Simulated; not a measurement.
**TiCO+ (quartet): trial inputs and their diagnosis at a displaced geometry (v2)**

3 inputs are run for TiCO+ (quartet) as typed; the log has to tell whether the result can be used and what must change.

Program: an electronic-structure code, Gaussian basis. Level of theory: the settings change from run to run. These are calculated values, not measurements.

18 further runs of the same task are left out: 10 that didn't finish, 8 set aside as unsound or not needed. Runs told in other sessions of the task aren't counted.

### 1 What is computed

The geometry is a PBE0/def2-TZVP stationary point (not a proven minimum) with its atoms shifted at random (size 0.100 Å).

3 atoms, charge 1, spin multiplicity 4.

Atoms are counted from 1 here; the program's logs count them from 0.

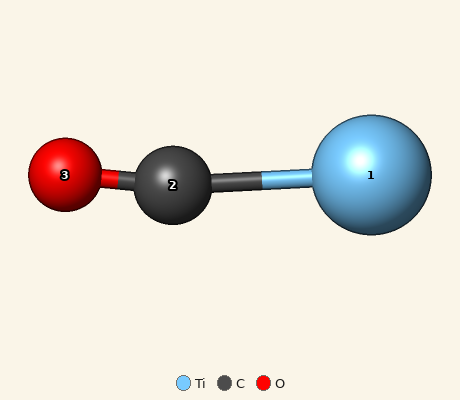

The geometry (titanium blue, carbon dark grey, oxygen red); atoms are numbered from 1 in the order of the file.

### 2 Input 1

in.yaml

```yaml
crystal:
  periodic: [false, false, false]
  atoms:
    - {symbol: Ti, position_ang: [0.044652, 0.002765, 0.936591]}
    - {symbol: C, position_ang: [-0.042600, 0.007197, -0.167881]}
    - {symbol: O, position_ang: [-0.002052, -0.009962, -0.768710]}
basis:
  gaussian: {orbitals: 6-31G, point_charges: [{charge: -0.50, position_ang: [4.280, -0.381, -0.823]}]}
total_charge: 1
magnetization: {spin_polarized: false, initial_magnetization: 3}
correlation: {active_space: {window: {electrons: 5, orbitals: 8}}}
output: {forces: true}
```

Launch:

```bash
$ dft run in.yaml --threads 1 --pin off --events-out ev --progress --plain --max-ram 2393MiB
```

Standard output, cut to the lines that bear on the results:

```text
Functional definition: HF
  name "HF"
  cite "Fock, Z. Phys. 61, 126 (1930) doi:10.1007/BF01340294"
  parent pbe
[...]
611 factors; integrals over basis functions are off by at most 1.4e-4 eV
[...]
a density is far from that of the atoms, so the factors are made again for it
657 factors; integrals over basis functions are off by at most 9.2e-5 eV
[...]
mean field -26035.92380306 eV, -956.8025519796 hartree, gradient 3.7e-6 eV, S^2 3.750000; 5 other end points of the search recorded, 0 dependent functions left out
reference -26035.92380306 eV, -956.8025519796 hartree; 19, 16 occupied and 28, 31 virtual orbitals, 657 factors
state -26036.93703100 eV, -956.8397874193 hartree
[...]
Total energy: -26036.93703100 eV, -956.8397874193 hartree
Atom 0 at     0.044652     0.002765     0.936591 Å, force     8.756683    -0.399296   110.712668 eV/Å
Atom 1 at    -0.042600     0.007197    -0.167881 Å, force   -46.167792    16.413734   455.398372 eV/Å
Atom 2 at    -0.002052    -0.009962    -0.768710 Å, force    37.790865   -16.048148  -566.229959 eV/Å
Dipole moment:     0.251870    -0.027581     0.052525 e Å
```

Run time: 9 s. Hardware: 1 thread of Arm Neoverse V2, shared host.

Diagnosis: The run converged, which proves nothing about the input. The coordinates are scaled by the bohr-ångström factor. The shortest distance is 0.60 Å, against 1.14 Å in the geometry of step 1. Its energy belongs to another geometry. Cure: restore the coordinates in ångström.

### 3 Input 2

in.yaml

```yaml
crystal:
  periodic: [false, false, false]
  atoms:
    - {symbol: Ti, position_ang: [0.084376, 0.005225, 1.769825]}
    - {symbol: C, position_ang: [-0.080498, 0.013599, -0.317236]}
    - {symbol: O, position_ang: [-0.003878, -0.018825, -1.452589]}
basis:
  gaussian: {orbitals: STO-3G}
total_charge: 1
magnetization: {spin_polarized: false, initial_magnetization: 3}
correlation: {method: sc_nevpt2, electrons: outside_noble_gas, active_space: {window: {electrons: 5, orbitals: 4}}}
accuracy: high
scf: {lower_state_search: off}
nroots: 3
```

Same command.

Standard output:

```text
Error: YAML parse error: error: line 14 column 1: unknown field `nroots`, expected one of crystal, accuracy, basis, kpoints, hamiltonian, magnetization, projection, total_charge, correlation, batch, efield, external_charges, scf, relax, neb, saddle, md, ramp, phonons, dielectric, real_time, elastic, magnetic_configurations, gw, evaluate, workflow, output, checkpoint, execution
  --> <input>:14:1
   |
12 | accuracy: high
13 | scf: {lower_state_search: off}
14 | nroots: 3
   | ^ unknown field `nroots`, expected one of crystal, accuracy, basis, kpoints, hamiltonian, magnetization, projection, total_charge, correlation, batch, efield, external_charges, scf, relax, neb, saddle, md, ramp, phonons, dielectric, real_time, elastic, magnetic_configurations, gw, evaluate, workflow, output, checkpoint, execution
```

Run time: 0.03 s. Hardware: 1 thread of Arm Neoverse V2, shared host.

What is wrong: The run was refused. The input holds a key that the program doesn't read here. To mend it, remove it or spell it as the reference does.

### 4 Input 3

in.yaml

```yaml
crystal:
  periodic: [false, false, false]
  atoms:
    - {symbol: Ti, position_ang: [0.084376, 0.005225, 1.769825]}
    - {symbol: C, position_ang: [-0.080498, 0.013599, -0.317236]}
    - {symbol: O, position_ang: [-0.003878, -0.018825, -1.452589]}
basis:
  gaussian: {orbitals: def2-SVP}
total_charge: 1
magnetization: {spin_polarized: false, initial_magnetization: 3}
hamiltonian: {pseudopotentials: {relativity: scalar}}
correlation: {method: mp4, electrons: valence}
scf: {lower_state_search: light}
output: {forces: true}
```

The command is unchanged.

Standard output:

```text
Error: YAML parse error: error: line 12 column 23: unknown variant `mp4`, expected one of mp2, rpa, ccsd, ccsd_t, bccd, bccd_t, ccsdt, ccsdt_q, ccsdt_q_b, ccsdtq, fci, sc_nevpt2, fic_nevpt4_sd, fic_mrcisd_q, fic_mrcisd_q_relaxed
  --> <input>:12:23
   |
10 | magnetization: {spin_polarized: false, initial_magnetization: 3}
11 | hamiltonian: {pseudopotentials: {relativity: scalar}}
12 | correlation: {method: mp4, electrons: valence}
   |                       ^ unknown variant `mp4`, expected one of mp2, rpa, ccsd, ccsd_t, bccd, bccd_t, ccsdt, ccsdt_q, ccsdt_q_b, ccsdtq, fci, sc_nevpt2, fic_nevpt4_sd, fic_mrcisd_q, fic_mrcisd_q_relaxed
13 | scf: {lower_state_search: light}
14 | output: {forces: true}
   |
```

It took 0.03 s on 1 thread of Arm Neoverse V2, shared host.

Diagnosis: The run was refused. The method's name isn't one that the program knows. To mend it, name one from the list in the message.

### 5 Summary

```csv
input,level,ended,cause,time
1,"CASSCF(5,8)/6-31G",converged,the coordinates are scaled by the bohr-ångström factor,9 s
2,"NEVPT2(5,4)/STO-3G",refused,the input holds a key that the program doesn't read here,0.03 s
3,'mp4'/def2-SVP,refused,the method's name isn't one that the program knows,0.03 s
```

1 converged, 2 refused. The input that converges on a wrong geometry or spin is the dangerous one: no error points at it, so geometry and ⟨S²⟩ have to be checked.
